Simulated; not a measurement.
# Preparing FeClO (Pmmn) as a host crystal, part 3 of 3

Before any defect goes in: FeClO (Pmmn) at rest, and how it screens a charge.

Plane-wave PAW DFT, PBEsol+U; relaxation of the host's cell and atoms (the session's first sound run).

So far. Step 3 (Dielectric tensors of the host): The principal values of the electronic dielectric tensor are 3.57, 4.46 and 5.82. The principal values of the static dielectric tensor are 4.32, 10.76 and 18.33.

### 4. Defect free supercell relaxed from displaced atoms

This step: plane-wave PAW DFT, PBEsol+U; relaxation of the defect-free supercell from random displacements, a test of the host's stability.

System of this step: FeClO (Pmmn). The cell holds 48 atoms: 16 Fe, 16 Cl and 16 O. Cell: a = 10.144 Å, b = 10.144 Å, c = 8.321 Å, α = 90.0°, β = 90.0°, γ = 80.5°.

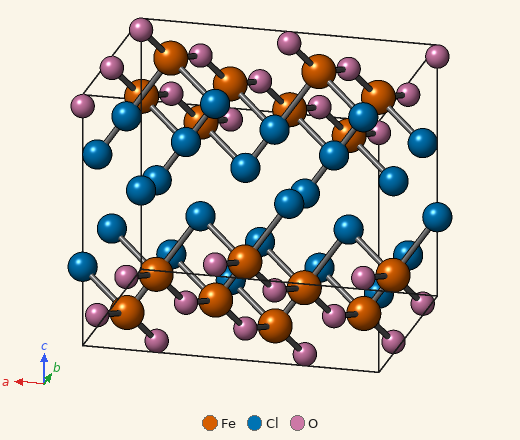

The cell of this step (iron orange, chlorine blue, oxygen pink). Bonds to atoms that aren't drawn are left out. Some periodic images of atoms are drawn too.

Input file pristine.rattled/input.yaml:

```yaml
crystal:
  lattice:
    - [6.5542385128, 7.7422141118, 0.0]
    - [-6.5542385128, 7.7422141118, 0.0]
    - [0.0, 0.0, 8.3210606395]
  atoms:
    - { symbol: Fe, position: [0.125, 0.375, 0.107355102], spin: 5.0 }
    - { symbol: Fe, position: [0.375, 0.125, 0.107355102], spin: 5.0 }
    - { symbol: Fe, position: [0.125, 0.125, 0.892644898], spin: 5.0 }
    - { symbol: Fe, position: [0.375, 0.375, 0.892644898], spin: 5.0 }
    - { symbol: Cl, position: [0.0, 0.0, 0.3142183928] }
    - { symbol: Cl, position: [0.25, 0.25, 0.3142183928] }
    - { symbol: Cl, position: [0.0, 0.25, 0.6857816072] }
    - { symbol: Cl, position: [0.25, 0.0, 0.6857816072] }
    - { symbol: O, position: [0.0, 0.0, 0.9544648467] }
    - { symbol: O, position: [0.25, 0.25, 0.9544648467] }
    - { symbol: O, position: [0.0, 0.25, 0.0455351533] }
    - { symbol: O, position: [0.25, 0.0, 0.0455351533] }
    - { symbol: Fe, position: [0.125, 0.875, 0.107355102], spin: 5.0 }
    - { symbol: Fe, position: [0.375, 0.625, 0.107355102], spin: 5.0 }
    - { symbol: Fe, position: [0.125, 0.625, 0.892644898], spin: 5.0 }
    - { symbol: Fe, position: [0.375, 0.875, 0.892644898], spin: 5.0 }
    - { symbol: Cl, position: [0.0, 0.5, 0.3142183928] }
    - { symbol: Cl, position: [0.25, 0.75, 0.3142183928] }
    - { symbol: Cl, position: [0.0, 0.75, 0.6857816072] }
    - { symbol: Cl, position: [0.25, 0.5, 0.6857816072] }
    - { symbol: O, position: [0.0, 0.5, 0.9544648467] }
    - { symbol: O, position: [0.25, 0.75, 0.9544648467] }
    - { symbol: O, position: [0.0, 0.75, 0.0455351533] }
    - { symbol: O, position: [0.25, 0.5, 0.0455351533] }
    - { symbol: Fe, position: [0.625, 0.375, 0.107355102], spin: 5.0 }
    - { symbol: Fe, position: [0.875, 0.125, 0.107355102], spin: 5.0 }
    - { symbol: Fe, position: [0.625, 0.125, 0.892644898], spin: 5.0 }
    - { symbol: Fe, position: [0.875, 0.375, 0.892644898], spin: 5.0 }
    - { symbol: Cl, position: [0.5, 0.0, 0.3142183928] }
    - { symbol: Cl, position: [0.75, 0.25, 0.3142183928] }
    - { symbol: Cl, position: [0.5, 0.25, 0.6857816072] }
    - { symbol: Cl, position: [0.75, 0.0, 0.6857816072] }
    - { symbol: O, position: [0.5, 0.0, 0.9544648467] }
    - { symbol: O, position: [0.75, 0.25, 0.9544648467] }
    - { symbol: O, position: [0.5, 0.25, 0.0455351533] }
    - { symbol: O, position: [0.75, 0.0, 0.0455351533] }
    - { symbol: Fe, position: [0.625, 0.875, 0.107355102], spin: 5.0 }
    - { symbol: Fe, position: [0.875, 0.625, 0.107355102], spin: 5.0 }
    - { symbol: Fe, position: [0.625, 0.625, 0.892644898], spin: 5.0 }
    - { symbol: Fe, position: [0.875, 0.875, 0.892644898], spin: 5.0 }
    - { symbol: Cl, position: [0.5, 0.5, 0.3142183928] }
    - { symbol: Cl, position: [0.75, 0.75, 0.3142183928] }
    - { symbol: Cl, position: [0.5, 0.75, 0.6857816072] }
    - { symbol: Cl, position: [0.75, 0.5, 0.6857816072] }
    - { symbol: O, position: [0.5, 0.5, 0.9544648467] }
    - { symbol: O, position: [0.75, 0.75, 0.9544648467] }
    - { symbol: O, position: [0.5, 0.75, 0.0455351533] }
    - { symbol: O, position: [0.75, 0.5, 0.0455351533] }
magnetization:
  spin_polarized: true
  initial_magnetization: 80
  spin_locking: { lock_magnetization: hard }
basis:
  ecutwfc: 420
  xc_grid: 2
hamiltonian:
  xc: pbesol
  hubbard: { sites: [{ species: Fe, l: d, u_eff: 4.0 }] }
kpoints:
  mp_grid: { grid: [1, 1, 1] }
scf:
  occupations: { method: fermi_dirac, width: 0.01 }
  max_iter: 100
  lower_state_search: "off"
output:
  forces: true
relax:
  f_tol: 0.015
  max_steps: 120
  random_displacement: { amplitude: 0.06, seed: 6903 }
checkpoint:
  write: "../pristine.rattled.run"
  compress: false
  write_wavefunctions: false
  write_every: 100000
```

Launch:

```sh
$ dft run input.yaml --threads 8 --pin off --max-ram 15073MiB --backend cpu --events-out ev --progress --plain --runs-dir out
```

Numbers of over 12 decimals in the logs are rounded to 6 here.

Log:

```text
[...]
Crystal: 48 atoms, lattice volume = 844.493 Å³
Basis set: ecut = 420 eV, 16439 PW (Γ), exchange–correlation on 144×144×120 points (8 copies of the dense FFT grid, shifted against one another)
Bands: 327, of which v1, the nominal top of the filled ones, is band 232 counted from 1 (231 counted from 0)
Symmetry: 1 space group operations
k-points: 1
[...]
Starting moments: Σ|m| = 80 μB on 16 of 48 sites
[...]
SCF iter  12: F=-97105.675245 eV  HF=-97105.675244 eV  |F-HF|=1.06e-6  |Δ(HF+E_count)|=   2.75e-6  Δρ=6.99e-6 (↑5.22e-6 ↓6.99e-6)  dr2=1.37e-6  dr2_m=5.42e-8  M=80.000 μB ∫|m|=80.016 μB  ethr=1.21e-9  ⟨swp⟩=3.0  Hψ=1577  notcnv=0
SCF 1 converged in 12 iterations: F = -97105.675245 eV  dr2 = 1.37e-6
[...]
relax step   1: F+E_penalty+E_count = -97105.67524462 eV  Δ(F+E_penalty+E_count) = +0.000e0 eV  max|allowed force component| = 1.294e0 eV/Å  Δτ_max = 0.0000 Å  (12 SCF iters, dr2 threshold 5.63e-6 eV, accepted)
[...]
relax step   2: F+E_penalty+E_count = -97106.35978389 eV  Δ(F+E_penalty+E_count) = -6.845e-1 eV  max|allowed force component| = 7.088e-1 eV/Å  Δτ_max = 0.0743 Å  (6 SCF iters, dr2 threshold 1.00e-4 eV, accepted)
relax step   3: F+E_penalty+E_count = -97106.60108228 eV  Δ(F+E_penalty+E_count) = -2.413e-1 eV  max|allowed force component| = 2.651e-2 eV/Å  Δτ_max = 0.0534 Å  (7 SCF iters, dr2 threshold 3.14e-5 eV, accepted)
relax step   4: F+E_penalty+E_count = -97106.60109194 eV  Δ(F+E_penalty+E_count) = -9.664e-6 eV  max|allowed force component| = 2.622e-2 eV/Å  Δτ_max = 0.0000 Å  (5 SCF iters, accepted)
SCF iter   1: F=—  HF=-97106.599782 eV  |F-HF|=—  |Δ(HF+E_count)|=         —  Δρ=2.35e-4 (↑1.50e-4 ↓2.35e-4)  dr2=2.06e-4  dr2_m=1.65e-4  M=80.000 μB ∫|m|=80.015 μB  β_m=0.30  ethr=1.09e-6  ⟨swp⟩=4.0  Hψ=1203  notcnv=0  defer=102
[...]
SCF iter   7: F=-97106.601444 eV  HF=-97106.601444 eV  |F-HF|=7.42e-10  |Δ(HF+E_count)|=   2.51e-8  Δρ=1.03e-6 (↑6.41e-7 ↓1.03e-6)  dr2=2.23e-8  dr2_m=1.05e-9  M=80.000 μB ∫|m|=80.015 μB  ethr=2.16e-11  ⟨swp⟩=3.0  Hψ=1582  notcnv=0
SCF 5 converged in 7 iterations: F = -97106.601444 eV  dr2 = 2.23e-8
relax step   5: F+E_penalty+E_count = -97106.60144355 eV  Δ(F+E_penalty+E_count) = -3.516e-4 eV  max|allowed force component| = 1.064e-3 eV/Å  Δτ_max = 0.0065 Å  (7 SCF iters, accepted)
SCF converged after 7 iterations
[...]
Magnetization: 80.0000 μB (272.0000 up, 192.0000 down)
Absolute magnetization: 80.0149 μB (∫|ρ↑−ρ↓|, with the PAW one-centre terms)
[...]
Per-site moments (μB) at R_I (Å): [(3.881538, 0.826312), (3.881568, 0.826327), (3.881532, 0.826313), [... 45 left out ...]
Free energy (F): -97106.601444 eV
[...]
Internal energy: -97106.601444 eV  (E = F + TS)
E sigma→0 (E₀):  -97106.601444 eV
Fermi energy:    5.477958 (↑ 7.151685, ↓ 5.116786) eV
[...]
--- Forces (eV/Å), atoms counted from 1 ---
  atom   1  Fe    -0.00016773    -0.00024465     0.00062453
  atom   2  Fe    -0.00012863     0.00000815     0.00071157
  atom   3  Fe    -0.00062306     0.00005517    -0.00106352
  atom   4  Fe    -0.00024002    -0.00005668    -0.00043601
  atom   5  Cl     0.00026311     0.00074471     0.00014694
  atom   6  Cl     0.00038464    -0.00013871    -0.00004888
  atom   7  Cl     0.00048905    -0.00042157    -0.00038621
  atom   8  Cl     0.00049014     0.00071965    -0.00004417
  atom   9  O      0.00020549     0.00019864     0.00029946
  atom  10  O      0.00008824     0.00004988     0.00026385
  atom  11  O     -0.00011225    -0.00002441    -0.00044618
  atom  12  O      0.00010131    -0.00004931    -0.00025506
  atom  13  Fe    -0.00004015    -0.00016542     0.00075670
  atom  14  Fe    -0.00023392     0.00008992     0.00080201
  atom  15  Fe    -0.00024633     0.00024363    -0.00047691
  atom  16  Fe    -0.00002697    -0.00014925    -0.00072471
  atom  17  Cl     0.00010383    -0.00050362     0.00032409
  atom  18  Cl    -0.00000499    -0.00018800     0.00029069
  atom  19  Cl    -0.00012563     0.00027514     0.00003968
  atom  20  Cl     0.00029246    -0.00004162    -0.00008651
  atom  21  O      0.00009609     0.00027713     0.00029206
  atom  22  O      0.00019751    -0.00023676     0.00041614
  atom  23  O      0.00016345     0.00005398    -0.00008759
  atom  24  O      0.00012446     0.00011331    -0.00021880
  atom  25  Fe     0.00000198     0.00029416     0.00054951
  atom  26  Fe    -0.00058003    -0.00004893     0.00083839
  atom  27  Fe     0.00022447    -0.00007725    -0.00078136
  atom  28  Fe    -0.00022969    -0.00019232    -0.00073938
  atom  29  Cl    -0.00009197     0.00017689     0.00024495
  atom  30  Cl    -0.00003113     0.00024746     0.00006757
  atom  31  Cl    -0.00019059     0.00022984    -0.00010113
  atom  32  Cl    -0.00039817    -0.00006119    -0.00020679
  atom  33  O      0.00050652    -0.00001397     0.00006529
  atom  34  O      0.00005267    -0.00010492     0.00000730
  atom  35  O     -0.00008330    -0.00008708    -0.00036959
  atom  36  O      0.00019918    -0.00006519    -0.00050028
  atom  37  Fe     0.00009063    -0.00003880     0.00044635
  atom  38  Fe    -0.00029241    -0.00013361     0.00087887
  atom  39  Fe    -0.00032984    -0.00000397    -0.00054682
  atom  40  Fe     0.00004200    -0.00024039    -0.00056781
  atom  41  Cl    -0.00010771     0.00011225     0.00021166
  atom  42  Cl     0.00002523     0.00038969     0.00026024
  atom  43  Cl     0.00010971    -0.00027313    -0.00011324
  atom  44  Cl    -0.00027402    -0.00003510    -0.00041924
  atom  45  O     -0.00011078    -0.00016391     0.00032220
  atom  46  O      0.00019381    -0.00000238     0.00019392
  atom  47  O      0.00006689    -0.00020479     0.00006527
  atom  48  O      0.00015477    -0.00028876    -0.00046872
  max |Σ_I F_I| component: 3.03e-5 eV/Å
Occupation matrices written to <dir>
--- Relaxed structure (5 steps of the walk, 5 accepted, 0 SCFs on fresh bases) ---
  F+E_penalty+E_count = -97106.60144355 eV   max|allowed force component| = 1.064e-3 eV/Å
  atoms:
    - { symbol: Fe, position: [0.125266, 0.374682, 0.107292] }
    - { symbol: Fe, position: [0.375254, 0.124681, 0.107291] }
    - { symbol: Fe, position: [0.125255, 0.124676, 0.892362] }
    - { symbol: Fe, position: [0.375263, 0.374673, 0.892326] }
    - { symbol: Cl, position: [0.000184, -0.000401, 0.314057] }
    - { symbol: Cl, position: [0.250253, 0.249689, 0.314064] }
    - { symbol: Cl, position: [0.000294, 0.249733, 0.685600] }
    - { symbol: Cl, position: [0.250166, -0.000377, 0.685573] }
    - { symbol: O, position: [0.000244, -0.000318, 0.954372] }
    - { symbol: O, position: [0.250258, 0.249678, 0.954371] }
    - { symbol: O, position: [0.000261, 0.249672, 0.045296] }
    - { symbol: O, position: [0.250249, -0.000318, 0.045265] }
    - { symbol: Fe, position: [0.125255, 0.874672, 0.107276] }
    - { symbol: Fe, position: [0.375260, 0.624676, 0.107258] }
    - { symbol: Fe, position: [0.125254, 0.624672, 0.892321] }
    - { symbol: Fe, position: [0.375251, 0.874683, 0.892327] }
    - { symbol: Cl, position: [0.000312, 0.499743, 0.314051] }
    - { symbol: Cl, position: [0.250287, 0.749701, 0.314030] }
    - { symbol: Cl, position: [0.000214, 0.749635, 0.685559] }
    - { symbol: Cl, position: [0.250275, 0.499694, 0.685558] }
    - { symbol: O, position: [0.000258, 0.499673, 0.954375] }
    - { symbol: O, position: [0.250251, 0.749680, 0.954347] }
    - { symbol: O, position: [0.000256, 0.749678, 0.045236] }
    - { symbol: O, position: [0.250261, 0.499678, 0.045235] }
    - { symbol: Fe, position: [0.625257, 0.374677, 0.107292] }
    - { symbol: Fe, position: [0.875255, 0.124666, 0.107297] }
    - { symbol: Fe, position: [0.625255, 0.124680, 0.892350] }
    - { symbol: Fe, position: [0.875263, 0.374672, 0.892368] }
    - { symbol: Cl, position: [0.500244, -0.000332, 0.314052] }
    - { symbol: Cl, position: [0.750249, 0.249672, 0.314063] }
    - { symbol: Cl, position: [0.500232, 0.249637, 0.685568] }
    - { symbol: Cl, position: [0.750284, -0.000300, 0.685576] }
    - { symbol: O, position: [0.500239, -0.000310, 0.954368] }
    - { symbol: O, position: [0.750259, 0.249675, 0.954384] }
    - { symbol: O, position: [0.500257, 0.249681, 0.045260] }
    - { symbol: O, position: [0.750243, -0.000323, 0.045262] }
    - { symbol: Fe, position: [0.625247, 0.874676, 0.107283] }
    - { symbol: Fe, position: [0.875260, 0.624681, 0.107282] }
    - { symbol: Fe, position: [0.625266, 0.624675, 0.892329] }
    - { symbol: Fe, position: [0.875253, 0.874679, 0.892333] }
    - { symbol: Cl, position: [0.500235, 0.499665, 0.314040] }
    - { symbol: Cl, position: [0.750207, 0.749637, 0.314045] }
    - { symbol: Cl, position: [0.500295, 0.749725, 0.685562] }
    - { symbol: Cl, position: [0.750250, 0.499652, 0.685586] }
    - { symbol: O, position: [0.500266, 0.499673, 0.954350] }
    - { symbol: O, position: [0.750254, 0.749682, 0.954367] }
    - { symbol: O, position: [0.500252, 0.749679, 0.045229] }
    - { symbol: O, position: [0.750259, 0.499682, 0.045272] }
```

The job ended after 62 s (8 threads of Arm Neoverse N1, shared host; peak memory 1.8 GiB; 7.6 min of CPU time).

The steps of the relaxation:

```
step  energy less that of the first step (eV)  largest force component (eV/Å)
   1                                   0.0000                          1.2938
   2                                  -0.6845                          0.7088
   3                                  -0.9258                          0.0265
   4                                  -0.9258                          0.0262
   5                                  -0.9262                          0.0011
```

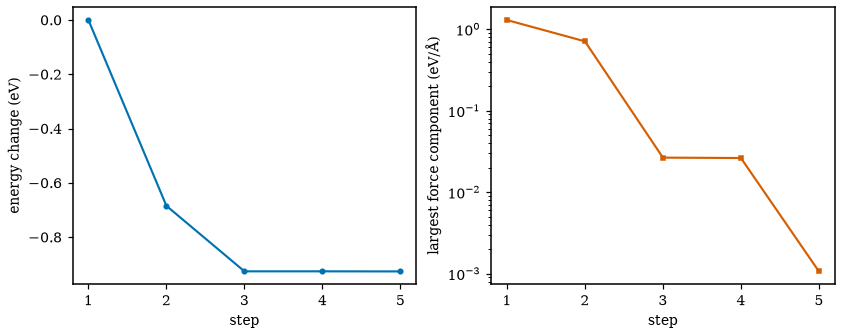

Energy and largest force along the relaxation.

This step gave:

```yaml
total_moment: 80 μB
integral_of_the_absolute_spin_density: 80.01 μB
spin_contamination: 0.06201
```

Site moment by element, in μB:

```
element  atoms  mean  spread (r.m.s.)  least  largest
     Fe     16  3.88             0.00   3.88     3.88
     Cl     16  0.21             0.00   0.21     0.21
      O     16  0.42             0.00   0.42     0.42
```

The atoms farthest from the mean of their element:

```
atom         x, y, z (Å)  site moment (μB)
Fe28    3.28, 9.68, 7.43              3.88
Fe26    4.92, 7.74, 0.89              3.88
 Fe2    1.64, 3.87, 0.89              3.88
Fe14   -1.63, 7.74, 0.89              3.88
Fe37  -1.63, 11.61, 0.89              3.88
 Fe4    0.00, 5.81, 7.43              3.88
Fe15   -3.27, 5.81, 7.43              3.88
 O22   -3.27, 7.74, 7.94              0.42
```

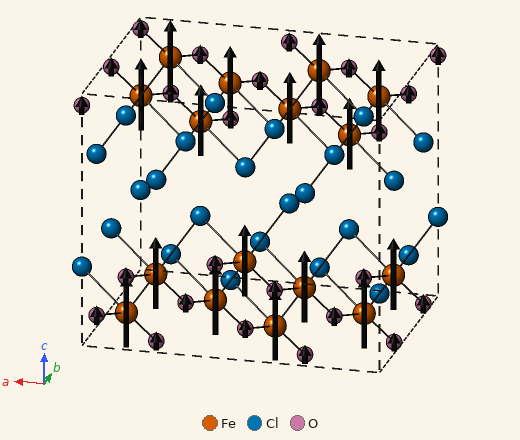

Site moment as arrows, the longest 3.88 μB. Up and down stand for the sign. Arrows give size and sign along the axis of quantisation, drawn up and down the page. Each arrow also spans its atom, so small moments look longer than they are. Bonds to atoms that aren't drawn are left out. Some periodic images of atoms are drawn too.

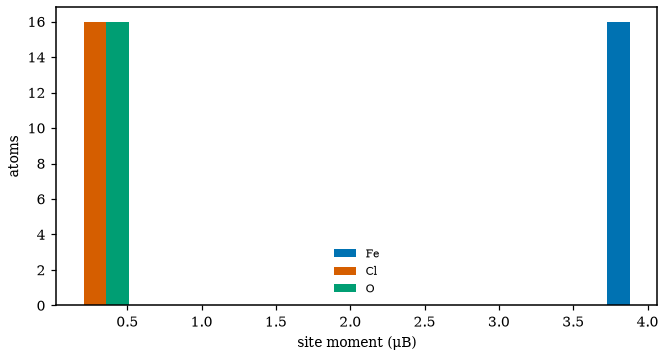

Site moment as a stacked histogram.

The relaxation ends 19 meV an atom lower than the displaced start, with a largest force component of 0.0011 eV/Å.

### 5. Summary of results

```
primitive cell vectors, lengths                        : 3.277, 3.871, 8.321 Å
electronic dielectric constant                         : principal values (3.57, 4.46, 5.82)
static dielectric constant                             : principal values (4.32, 10.76, 18.33)
symmetric supercell less the displaced and relaxed one : 0.000 eV
```

What this shows: Step 4: The energy fell by 0.926 eV from the randomly displaced start; the atoms end within 0.005 Å of the sites as typed, once the mean shift is taken out. The displaced cell ends within 0.01 eV of the symmetric one, so no lower structure shows in this supercell. The k-mesh can miss the band edges, so this gap is an upper bound at this level. All at zero temperature.

[Logs are printed without paths, hosts, clocks, repeated set-up lines and the standing remarks that a program may print on its own settings, such as how far it seeks lower states.]

[Hosts, paths, dates, database ids (printed as entryN), source tags and the programs' standing remarks are cut or masked in the printed files.]

[Runs of the host that timed out are not shown.]

[For some hosts the program warned that the k-mesh of the response run may be too coarse for force constants and the static dielectric constant; such warnings are not always shown.]

[The program warned that the k-mesh of a response run behind this text may be too coarse: force constants, and the static dielectric constant and all else formed from them, are not shown converged.]
